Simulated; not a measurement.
**Single-point calculation, with input and output: Ru2H2 (charge −1)**

Ru2H2, charge −1, multiplicity 8, computed with UKS rPW86-PBE-d3bj/def2-mTZVPP.

Some settings of this run were made unusual or wrong on purpose. The geometry comes from this level: PBE0-D4/def2-TZVPD. Figures and captions count atoms from 1; the log counts them from 0 in places.

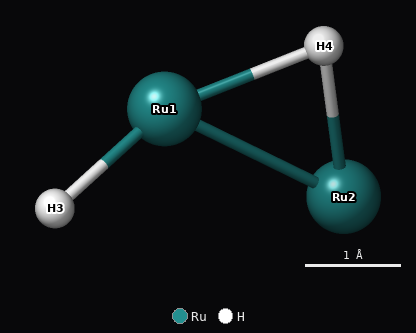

*The input geometry (ball-and-stick view, seen at a tilt; atoms are numbered from 1 in the order of the input). Sticks mark near contacts.*

Bond lengths as drawn: H–Ru 1.68 to 1.93 Å and Ru–Ru 2.42 Å.

**What the run reported**

| quantity | value |
| --- | --- |
| outcome | converged |
| total energy | −5204.8963 eV |
| mean-field energy | −5204.8046 eV |
| dispersion energy | −0.0917 eV |
| ⟨S²⟩ | 15.777 |
| SCF solution under orbital rotations | stable |
| largest force (length of the vector) | 0.473 eV/Å |
| hardware | 4 threads of AMD EPYC, 180 GiB of memory available, shared host |
| wall time | 30 s (CPU time 61 s) |
| peak memory | 0.29 GiB |

A setting was made wrong on purpose: spin. The program still converged, but the numbers can't be taken as results for the intended system.

**Input**
```yaml
crystal:
  periodic: [false, false, false]
  atoms:
    - {symbol: Ru, position_ang: [0.215985, 0.571007, 0.357476]}
    - {symbol: Ru, position_ang: [-0.435960, -0.985221, -1.381660]}
    - {symbol: H, position_ang: [-0.965981, 1.190074, 1.382077]}
    - {symbol: H, position_ang: [1.185956, -0.775851, -0.357893]}
basis:
  gaussian: {orbitals: def2-mTZVPP}
total_charge: -1
magnetization: {spin_polarized: true, initial_magnetization: 7}
hamiltonian: {xc: {name: rPW86-PBE}, dispersion: d3bj, pseudopotentials: {relativity: scalar}}
output: {forces: true}
```

Launch command:
```bash
dft run in.yaml --threads 4 --pin off --events-out ev --progress --plain --max-ram 3916MiB
```

**The program's output**
```
Functional definition: rPW86-PBE
  name "rPW86-PBE"
  cite "Murray, Lee & Langreth, J. Chem. Theory Comput. 5, 2754 (2009) doi:10.1021/ct900365q"
  cite "Perdew, Burke & Ernzerhof, Phys. Rev. Lett. 77, 3865 (1996) doi:10.1103/PhysRevLett.77.3865"
  parent pbe
  exchange = rpw86_x
  correlation = pbe_c
768 factors; their error is unknown
mean field evaluation 1: about -5204.0705 eV, gradient 9.8e0 eV
mean field evaluation 2: about -5201.8613 eV, gradient 2.4e1 eV
mean field evaluation 4: about -5204.2999 eV, gradient 1.1e1 eV
mean field evaluation 8: about -5204.8109 eV, gradient 1.7e-1 eV
mean field evaluation 16: about -5204.8045 eV, gradient 6.9e-3 eV
mean field evaluation 32: about -5204.8045 eV, gradient 5.1e-5 eV
mean field evaluation 64: about -5204.7980 eV, gradient 2.6e-1 eV
mean field evaluation 96: about -5204.6629 eV, gradient 1.4e-1 eV
mean field -5204.80454680 eV, -191.2730391515 hartree, gradient 3.2e-6 eV, S^2 15.776971; 10 other end points of the search recorded, 0 dependent functions left out
the calculation of the forces begins
reference -5204.80463941 eV, -191.2730425551 hartree; 21, 14 occupied and 55, 62 virtual orbitals, 768 factors
Total energy: -5204.89631716 eV, -191.2764116503 hartree
Relativity: scalar
Atom 0 at     0.215985     0.571007     0.357476 Å, force    -0.175964    -0.137275    -0.209666 eV/Å
Atom 1 at    -0.435960    -0.985221    -1.381660 Å, force     0.061699     0.311657     0.350276 eV/Å
Atom 2 at    -0.965981     1.190074     1.382077 Å, force    -0.173119     0.101270     0.058328 eV/Å
Atom 3 at     1.185956    -0.775851    -0.357893 Å, force     0.287384    -0.275653    -0.198939 eV/Å
Dipole moment:     0.264930     0.026200    -0.077512 e Å
```
